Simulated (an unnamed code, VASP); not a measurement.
# CaCu2O3: VASP beside the unnamed code, part 2 of 3

One calculation is typed for both programs; each brings its own data sets and cutoff. How far apart do they land?  The cell comes out of the VASP series on this material, whose earlier steps may have relaxed, scaled or displaced it; both programs get it as it stands.

VASP 6.6.1 and the unnamed code.

So far. Step 2 (unnamed code: single point, r2SCAN with rVV10): The run ends at a pressure of -1.33 GPa, with forces up to 0.10 eV/Å.

### Step 3. VASP: single point, r2SCAN with rVV10

Level of this step: r2SCAN with rVV10, no spin polarisation; plane waves and PAW (Ca_sv, Cu, O) (VASP).

The same cell, functional, mesh and smearing now go to VASP, with its own data sets and cutoff.

Lines of VASP's logs that name or quote its potential files are left out.

Contents of INCAR:

```
SYSTEM = CaCu2O3
PREC = Accurate
ENCUT = 520
EDIFF = 1E-06
NELM = 100
ISMEAR = -5
SIGMA = 0.05
LREAL = .FALSE.
ALGO = Normal
METAGGA = R2SCAN
LUSE_VDW = .TRUE.
IVDW_NL = 2
BPARAM = 11.95
CPARAM = 0.0093
LASPH = .TRUE.
NBANDS = 78
LORBIT = 11
LWAVE = .FALSE.
LCHARG = .FALSE.
KPAR = 8
NEDOS = 2001
```

Contents of POSCAR:

```
CaCu2O3
1.0
    4.0537761648      0.0000000000      0.0000000000
    0.0000000000     10.2307341413      0.0000000000
    0.0000000000      0.0000000000      3.4576592270
Ca Cu O
2 4 6
Direct
    0.0000000000      0.0000000000      0.3649935645
    0.5000000000      0.5000000000      0.6350064355
    0.0000000000      0.6657396220      0.1324772355
    0.0000000000      0.3342603780      0.1324772355
    0.5000000000      0.8342603780      0.8675227645
    0.5000000000      0.1657396220      0.8675227645
    0.5000000000      0.0000000000      0.6449507537
    0.0000000000      0.5000000000      0.3550492463
    0.0000000000      0.1682634275      0.8936728481
    0.5000000000      0.6682634275      0.1063271519
    0.5000000000      0.3317365725      0.1063271519
    0.0000000000      0.8317365725      0.8936728481
```

Contents of KPOINTS:

```
Automatic mesh
0
Gamma
7 3 8
0 0 0
```

Potentials, in the order of the species: Ca_sv, Cu and O (PBE family, release 64).

On the command line:

```
$ mpirun -np 8 vasp_std
```

Numbers of over 12 decimals in the logs are rounded to 6 here.

Log:

```text
[banner, memory and clock lines left out]
running    8 mpi-ranks, on    1 nodes
 distrk:  each k-point on    1 cores,    8 groups
 distr:  one band on    1 cores,    1 groups

 POSCAR found type information on POSCAR CaCuO
 POSCAR found :  3 types and      12 ions
|                                                                             |
|           W    W    AA    RRRRR   N    N  II  N    N   GGGG   !!!           |
|           W    W   A  A   R    R  NN   N  II  NN   N  G    G  !!!           |
|           W    W  A    A  R    R  N N  N  II  N N  N  G       !!!           |
|           W WW W  AAAAAA  RRRRR   N  N N  II  N  N N  G  GGG   !            |
|           WW  WW  A    A  R   R   N   NN  II  N   NN  G    G                |
|           W    W  A    A  R    R  N    N  II  N    N   GGGG   !!!           |
|                                                                             |
|     For optimal performance we recommend to set                             |
|       NCORE = 2 up to number-of-cores-per-socket                            |
|     NCORE specifies how many cores store one orbital (NPAR=cpu/NCORE).      |
|     This setting can greatly improve the performance of VASP for DFT.       |
|     The default, NCORE=1 might be grossly inefficient on modern             |
|     multi-core architectures or massively parallel machines. Do your        |
|     Unfortunately you need to use the default for GW and RPA                |
|     calculations (for HF NCORE is supported but not extensively tested      |
|     yet).                                                                   |
|                                                                             |

|                                                                             |
|               ----> ADVICE to this user running VASP <----                  |
|                                                                             |
|     You have switched on vdW-DFT.                                           |
|     This routine was written and supplied by Jiri Klimes. We recommend      |
|     that you carefully read and cite the following publications:            |
|       J. Klimes, D.R. Bowler, A. Michelides                                 |
|          J. Phys.: Cond Matt. 22 022201 (2010)                              |
|       J. Klimes, D.R. Bowler, A. Michelides                                 |
|          Phys. Rev. B. 83, 195131 (2011)                                    |
|     and references therein.                                                 |
|                                                                             |

|                                                                             |
|               ----> ADVICE to this user running VASP <----                  |
|                                                                             |
|     You enforced a specific xc type in the INCAR file but a different       |
|     [... a line on the potential file left out ...]
|     I HOPE YOU KNOW WHAT YOU ARE DOING!                                     |
|                                                                             |

 LDA part: xc-table for (None), standard interpolation
 POSCAR, INCAR and KPOINTS ok, starting setup
 FFT: planning ... GRIDC
 FFT: planning ... GRID_SOFT
 FFT: planning ... GRID
 WAVECAR not read
 entering main loop
       N       E                     dE             d eps       ncg     rms          rms(c)
Total rVV10 correction in eV:      2.6314166   103.7189415
Total rVV10 correction in eV:      2.6314166   103.7189415
Total rVV10 correction in eV:      2.6314166   103.7189415
Total rVV10 correction in eV:      2.6314166   103.7189415
Total rVV10 correction in eV:      2.6314166   103.7189415
Total rVV10 correction in eV:      2.6314166   103.7189415
Total rVV10 correction in eV:      2.6314166   103.7189415
Total rVV10 correction in eV:      2.6314166   103.7189415
DAV:   1     0.127904086981E+04    0.12790E+04   -0.43261E+04  6278   0.178E+03
DAV:   2     0.119978692534E+03   -0.11591E+04   -0.10469E+04  6304   0.488E+02
DAV:   3    -0.124559065637E+03   -0.24454E+03   -0.22086E+03  6644   0.214E+02
DAV:   4    -0.151650513919E+03   -0.27091E+02   -0.26071E+02  9560   0.754E+01
DAV:   5    -0.153214178910E+03   -0.15637E+01   -0.15271E+01 11776   0.162E+01    0.317E+01
Total rVV10 correction in eV:      2.6483860   103.7189395
Total rVV10 correction in eV:      2.6483860   103.7189395
Total rVV10 correction in eV:      2.6483860   103.7189395
Total rVV10 correction in eV:      2.6483860   103.7189395
Total rVV10 correction in eV:      2.6483860   103.7189395
Total rVV10 correction in eV:      2.6483860   103.7189395
Total rVV10 correction in eV:      2.6483860   103.7189395
Total rVV10 correction in eV:      2.6483860   103.7189395
DAV:   6    -0.121890003039E+03    0.31324E+02   -0.15900E+02  9660   0.164E+02    0.250E+01
Total rVV10 correction in eV:      2.6995695   103.7189408
Total rVV10 correction in eV:      2.6995695   103.7189408
Total rVV10 correction in eV:      2.6995695   103.7189408
Total rVV10 correction in eV:      2.6995695   103.7189408
Total rVV10 correction in eV:      2.6995695   103.7189408
Total rVV10 correction in eV:      2.6995695   103.7189408
Total rVV10 correction in eV:      2.6995695   103.7189408
[...]
Total rVV10 correction in eV:      2.7889547   103.7189402
Total rVV10 correction in eV:      2.7889547   103.7189402
Total rVV10 correction in eV:      2.7889547   103.7189402
Total rVV10 correction in eV:      2.7889547   103.7189402
Total rVV10 correction in eV:      2.7889547   103.7189402
Total rVV10 correction in eV:      2.7889547   103.7189402
Total rVV10 correction in eV:      2.7889547   103.7189402
Total rVV10 correction in eV:      2.7889547   103.7189402
DAV:  10    -0.108854167019E+03    0.51703E-02   -0.58272E-02  8896   0.186E+00    0.456E-01
Total rVV10 correction in eV:      2.7925941   103.7189402
Total rVV10 correction in eV:      2.7925941   103.7189402
Total rVV10 correction in eV:      2.7925941   103.7189402
Total rVV10 correction in eV:      2.7925941   103.7189402
Total rVV10 correction in eV:      2.7925941   103.7189402
Total rVV10 correction in eV:      2.7925941   103.7189402
Total rVV10 correction in eV:      2.7925941   103.7189402
Total rVV10 correction in eV:      2.7925941   103.7189402
DAV:  11    -0.108853621951E+03    0.54507E-03   -0.13228E-02  9946   0.945E-01    0.156E-01
Total rVV10 correction in eV:      2.7951780   103.7189402
Total rVV10 correction in eV:      2.7951780   103.7189402
Total rVV10 correction in eV:      2.7951780   103.7189402
Total rVV10 correction in eV:      2.7951780   103.7189402
Total rVV10 correction in eV:      2.7951780   103.7189402
Total rVV10 correction in eV:      2.7951780   103.7189402
Total rVV10 correction in eV:      2.7951780   103.7189402
Total rVV10 correction in eV:      2.7951780   103.7189402
DAV:  12    -0.108853667572E+03   -0.45620E-04   -0.42693E-03  9736   0.872E-01    0.101E-01
Total rVV10 correction in eV:      2.7955506   103.7189402
Total rVV10 correction in eV:      2.7955506   103.7189402
Total rVV10 correction in eV:      2.7955506   103.7189402
Total rVV10 correction in eV:      2.7955506   103.7189402
Total rVV10 correction in eV:      2.7955506   103.7189402
Total rVV10 correction in eV:      2.7955506   103.7189402
Total rVV10 correction in eV:      2.7955506   103.7189402
Total rVV10 correction in eV:      2.7955506   103.7189402
DAV:  13    -0.108853712911E+03   -0.45339E-04   -0.15653E-03  8818   0.339E-01    0.438E-02
Total rVV10 correction in eV:      2.7957806   103.7189402
Total rVV10 correction in eV:      2.7957806   103.7189402
Total rVV10 correction in eV:      2.7957806   103.7189402
Total rVV10 correction in eV:      2.7957806   103.7189402
Total rVV10 correction in eV:      2.7957806   103.7189402
Total rVV10 correction in eV:      2.7957806   103.7189402
Total rVV10 correction in eV:      2.7957806   103.7189402
Total rVV10 correction in eV:      2.7957806   103.7189402
DAV:  14    -0.108853696778E+03    0.16133E-04   -0.14857E-04 10410   0.109E-01    0.164E-02
Total rVV10 correction in eV:      2.7956768   103.7189402
Total rVV10 correction in eV:      2.7956768   103.7189402
Total rVV10 correction in eV:      2.7956768   103.7189402
Total rVV10 correction in eV:      2.7956768   103.7189402
Total rVV10 correction in eV:      2.7956768   103.7189402
Total rVV10 correction in eV:      2.7956768   103.7189402
Total rVV10 correction in eV:      2.7956768   103.7189402
Total rVV10 correction in eV:      2.7956768   103.7189402
DAV:  15    -0.108853696393E+03    0.38478E-06   -0.41213E-05  8964   0.458E-02    0.914E-03
Total rVV10 correction in eV:      2.7956722   103.7189402
Total rVV10 correction in eV:      2.7956722   103.7189402
Total rVV10 correction in eV:      2.7956722   103.7189402
Total rVV10 correction in eV:      2.7956722   103.7189402
Total rVV10 correction in eV:      2.7956722   103.7189402
Total rVV10 correction in eV:      2.7956722   103.7189402
Total rVV10 correction in eV:      2.7956722   103.7189402
Total rVV10 correction in eV:      2.7956722   103.7189402
DAV:  16    -0.108853695142E+03    0.12508E-05   -0.71365E-06  7848   0.232E-02    0.417E-03
Total rVV10 correction in eV:      2.7957021   103.7189402
Total rVV10 correction in eV:      2.7957021   103.7189402
Total rVV10 correction in eV:      2.7957021   103.7189402
Total rVV10 correction in eV:      2.7957021   103.7189402
Total rVV10 correction in eV:      2.7957021   103.7189402
Total rVV10 correction in eV:      2.7957021   103.7189402
Total rVV10 correction in eV:      2.7957021   103.7189402
Total rVV10 correction in eV:      2.7957021   103.7189402
DAV:  17    -0.108853695833E+03   -0.69036E-06   -0.11301E-06  3924   0.922E-03
Total rVV10 correction in eV:      2.7957441   103.7189402
Total rVV10 correction in eV:      2.7957441   103.7189402
Total rVV10 correction in eV:      2.7957441   103.7189402
Total rVV10 correction in eV:      2.7957441   103.7189402
Total rVV10 correction in eV:      2.7957441   103.7189402
Total rVV10 correction in eV:      2.7957441   103.7189402
Total rVV10 correction in eV:      2.7957441   103.7189402
Total rVV10 correction in eV:      2.7957441   103.7189402
Total rVV10 correction in eV:      2.7957135   103.7189402
Total rVV10 correction in eV:      2.7957135   103.7189402
Total rVV10 correction in eV:      2.7957135   103.7189402
Total rVV10 correction in eV:      2.7957135   103.7189402
Total rVV10 correction in eV:      2.7957135   103.7189402
Total rVV10 correction in eV:      2.7957135   103.7189402
Total rVV10 correction in eV:      2.7957135   103.7189402
Total rVV10 correction in eV:      2.7957135   103.7189402
   1 F= -.10885370E+03 E0= -.10885370E+03  d E =0.000000E+00
|                                                                             |
|           W    W    AA    RRRRR   N    N  II  N    N   GGGG   !!!           |
|           W    W   A  A   R    R  NN   N  II  NN   N  G    G  !!!           |
|           W    W  A    A  R    R  N N  N  II  N N  N  G       !!!           |
|           W WW W  AAAAAA  RRRRR   N  N N  II  N  N N  G  GGG   !            |
|           WW  WW  A    A  R   R   N   NN  II  N   NN  G    G                |
|           W    W  A    A  R    R  N    N  II  N    N   GGGG   !!!           |
|                                                                             |
|     Tetrahedron method does not include variations of the Fermi             |
|     occupations, so forces and stress will be inaccurate. We suggest        |
|     using a different smearing scheme ISMEAR = 1 or 2 for metals in         |
|     relaxations.                                                            |
|                                                                             |
```

Hardware: 8 MPI ranks of Intel Xeon 6975P-C (Granite Rapids), shared host.

OUTCAR, selected parts (step 3):

```text
ion  position               nearest neighbor table
   1  0.000  0.000  0.365-   7 2.25   7 2.25  12 2.37   9 2.37   9 2.51  12 2.51
   2  0.500  0.500  0.635-   8 2.25   8 2.25  11 2.37  10 2.37  11 2.51  10 2.51
   3  0.000  0.666  0.132-   8 1.86  12 1.89  10 2.03  10 2.03
   4  0.000  0.334  0.132-   8 1.86   9 1.89  11 2.03  11 2.03
   5  0.500  0.834  0.868-   7 1.86  10 1.89  12 2.03  12 2.03
   6  0.500  0.166  0.868-   7 1.86  11 1.89   9 2.03   9 2.03
   7  0.500  0.000  0.645-   5 1.86   6 1.86   1 2.25   1 2.25
   8  0.000  0.500  0.355-   3 1.86   4 1.86   2 2.25   2 2.25
   9  0.000  0.168  0.894-   4 1.89   6 2.03   6 2.03   1 2.37   1 2.51
  10  0.500  0.668  0.106-   5 1.89   3 2.03   3 2.03   2 2.37   2 2.51
  11  0.500  0.332  0.106-   6 1.89   4 2.03   4 2.03   2 2.37   2 2.51
  12  0.000  0.832  0.894-   3 1.89   5 2.03   5 2.03   1 2.37   1 2.51

  LATTYP: Found a simple orthorhombic cell.
 ALAT       =     3.4576592270
 B/A-ratio  =     1.1724047683
 C/A-ratio  =     2.9588613191

 Subroutine GETGRP returns: Found  8 space group operations
 (whereof  4 operations were pure point group operations)

The static configuration has the point symmetry C_2v.
 The point group associated with its full space group is D_2h.

 Found     40 irreducible k-points:

   k-points           NKPTS =     40   k-points in BZ     NKDIM =     40   number of bands    NBANDS=     78

   dimension x,y,z NGX =    30 NGY =   80 NGZ =   28
   dimension x,y,z NGXF=    60 NGYF=  160 NGZF=   56

   ENCUT  =  520.0 eV  38.22 Ry    6.18 a.u.   7.54 19.02  6.43*2*pi/ulx,y,z

   NELECT =     100.0000    total number of electrons

 k-points in reciprocal lattice and weights: Automatic mesh
   0.00000000  0.00000000  0.00000000       0.006
   0.14285714  0.00000000  0.00000000       0.012
   0.28571429  0.00000000  0.00000000       0.012
   0.42857143  0.00000000  0.00000000       0.012
   0.00000000  0.33333333  0.00000000       0.012
   0.14285714  0.33333333  0.00000000       0.024
   0.28571429  0.33333333  0.00000000       0.024
   0.42857143  0.33333333  0.00000000       0.024
   0.00000000  0.00000000  0.12500000       0.012
[...]
0.28571429  0.33333333  0.50000000       0.024
   0.42857143  0.33333333  0.50000000       0.024

 average (electrostatic) potential at core
       1 -47.3265       2 -47.3265       3 -72.5012       4 -72.5012       5 -72.5012
       6 -72.5012       7 -74.3688       8 -74.3688       9 -74.6290      10 -74.6290
      11 -74.6290      12 -74.6290

 E-fermi :   4.3078

 k-point     1 :       0.0000    0.0000    0.0000
  band No.  band energies     occupation
    ...
     48       2.8786      2.00000
     49       3.0094      2.00000
     50       3.2440      2.00000
     51       3.3027      2.00000
     52       3.3066      2.00000
     53       6.7023      0.00000
     54       8.0174      0.00000
     55       9.0144      0.00000
     56       9.1014      0.00000
     57       9.7325      0.00000
    ...

 k-point     2 :       0.1429    0.0000    0.0000
  band No.  band energies     occupation
    ...
     48       2.9970      2.00000
     49       3.6300      2.00000
     50       3.6867      2.13963
     51       3.7890      2.02688
     52       3.8268      1.87986
     53       7.0182      0.00000
     54       8.1066      0.00000
     55       9.0892      0.00000
     56       9.1644      0.00000
     57       9.8219      0.00000
    ...

 k-point     3 :       0.2857    0.0000    0.0000
  band No.  band energies     occupation
    ...
     45       2.6147      2.00000
     46       2.6712      2.00000
     47       2.8285      2.00000
     48       3.0988      2.00000
     49       4.2486      1.38411
     50       4.4608      0.49799
     51       4.5644      0.28000
     52       4.9164      0.00841
     53       7.8405      0.00000
     54       8.3414      0.00000
    ...

  Total       -0.1600951     -0.2731834      0.0424302      0.0000000      0.0000000      0.0000000
  in kB       -1.7887094     -3.0522219      0.4740636      0.0000000      0.0000000      0.0000000
  external PRESSURE =      -1.4556226 kB  Pullay stress =       0.0000000 kB

  energy-cutoff  :      520.00
  volume of cell :      143.40
      direct lattice vectors                 reciprocal lattice vectors
     4.053776165  0.000000000  0.000000000     0.246683576  0.000000000  0.000000000
     0.000000000 10.230734141  0.000000000     0.000000000  0.097744696  0.000000000
     0.000000000  0.000000000  3.457659227     0.000000000  0.000000000  0.289213001

 POSITION                                       TOTAL-FORCE (eV/Angst)
 -----------------------------------------------------------------------------------
      0.00000      0.00000      1.26202        -0.000000      0.000000      0.012891
      2.02689      5.11537      2.19564        -0.000000      0.000000     -0.012891
      0.00000      6.81101      0.45806         0.000000      0.077137     -0.067612
      0.00000      3.41973      0.45806         0.000000     -0.077137     -0.067612
      2.02689      8.53510      2.99960         0.000000     -0.077137      0.067612
      2.02689      1.69564      2.99960         0.000000      0.077137      0.067612
      2.02689      0.00000      2.23002        -0.000000      0.000000     -0.038344
      0.00000      5.11537      1.22764        -0.000000      0.000000      0.038344
      0.00000      1.72146      3.09002        -0.000000     -0.055576     -0.018186
      2.02689      6.83683      0.36764        -0.000000     -0.055576      0.018186
      2.02689      3.39391      0.36764        -0.000000      0.055576      0.018186
      0.00000      8.50928      3.09002        -0.000000      0.055576     -0.018186
 -----------------------------------------------------------------------------------
    total drift:                                0.000000      0.000000     -0.000000

  FREE ENERGIE OF THE ION-ELECTRON SYSTEM (eV)
  ---------------------------------------------------
  free  energy   TOTEN  =      -108.8536958326 eV

  energy  without entropy=     -108.8536958326  energy(sigma->0) =     -108.85369583

 total charge
# of ion       s       p       d       tot
------------------------------------------
    1        2.034   5.878   0.281   8.193
    2        2.034   5.878   0.281   8.193
    3        0.407   0.419   9.140   9.966
    4        0.407   0.419   9.140   9.966
    5        0.407   0.419   9.140   9.966
    6        0.407   0.419   9.140   9.966
    7        1.562   3.495   0.000   5.057
    8        1.562   3.495   0.000   5.057
    9        1.571   3.424   0.000   4.995
   10        1.571   3.424   0.000   4.995
   11        1.571   3.424   0.000   4.995
   12        1.571   3.424   0.000   4.995
--------------------------------------------------
tot         15.106  34.117  37.120  86.344

[... 3 further parts left out ...]
```

The run ends at a pressure of -0.15 GPa, with forces up to 0.10 eV/Å.

### Step 4. Comparison

Known differences besides the PAW data sets themselves: VASP keeps PBE cores, the unnamed code makes them for the functional; the data sets hold 132 valence electrons in the unnamed code (default PAW (the set named soft_2) files) and 100 in VASP; the cutoff is 500 eV in the unnamed code and 520 eV in VASP. Total energies have different zeros and are not compared.

Both answers:

```tsv
quantity	unnamed code	VASP	difference
pressure (GPa)	-1.33	-0.15	-1.19
```

Forces on 10 of the 12 atoms, picked by the larger force of the two programs (eV/Å; atoms numbered as in POSCAR):

```tsv
atom	unnamed code x, y, z	VASP x, y, z
Ca1	0.000, 0.000, 0.042	0.000, 0.000, 0.013
Ca2	0.000, 0.000, -0.042	0.000, 0.000, -0.013
Cu3	0.000, 0.065, -0.078	0.000, 0.077, -0.068
Cu4	0.000, -0.065, -0.078	0.000, -0.077, -0.068
Cu5	0.000, -0.065, 0.078	0.000, -0.077, 0.068
Cu6	0.000, 0.065, 0.078	0.000, 0.077, 0.068
O9	0.000, -0.020, 0.038	0.000, -0.056, -0.018
O10	0.000, -0.020, -0.038	0.000, -0.056, 0.018
O11	0.000, 0.020, -0.038	0.000, 0.056, 0.018
O12	0.000, 0.020, 0.038	0.000, 0.056, -0.018
```

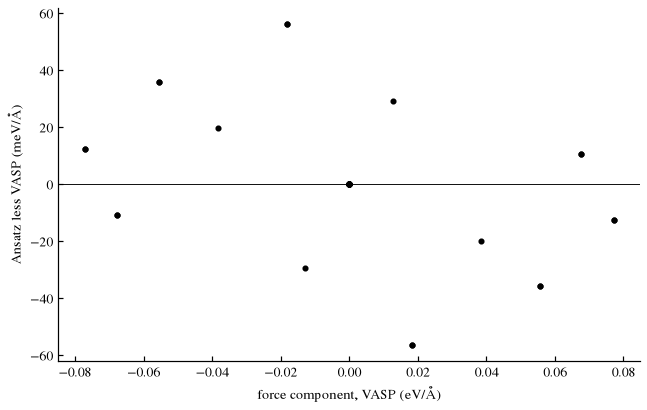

Difference of the force components against their size.

The forces differ by 24 meV/Å r.m.s., which is 60.3 % of the r.m.s. force of 0.04 eV/Å (both taken over all components). The unnamed code's pressure holds a Pulay correction of 0.11 GPa; VASP's holds none.

### Step 5. Looking for the cause

The difference is large enough to ask for its cause, so further runs change the set-up of one program at a time, as the table lists.

```tsv
run	r.m.s. force difference (meV/Å)
as above	24
cores kept as stored, as VASP does	25
The unnamed code's larger PAW set (cutoff 1050 eV)	22
```

Wall times of the further runs, in the table's order: the unnamed code 48 s and the unnamed code 2.8 min, on 4 threads of Arm Neoverse N1, shared host.

(Continued in part 3 of 3.)

[Lines on the potential files, build, host, timing and source positions are cut from VASP's logs without a mark.]

[Logs are printed without paths, hosts, clocks, repeated set-up lines and the standing remarks that a program may print on its own settings, such as how far it seeks lower states.]

[Hosts, paths, dates, database ids (printed as entryN), source tags and the programs' standing remarks are cut or masked in the printed files.]
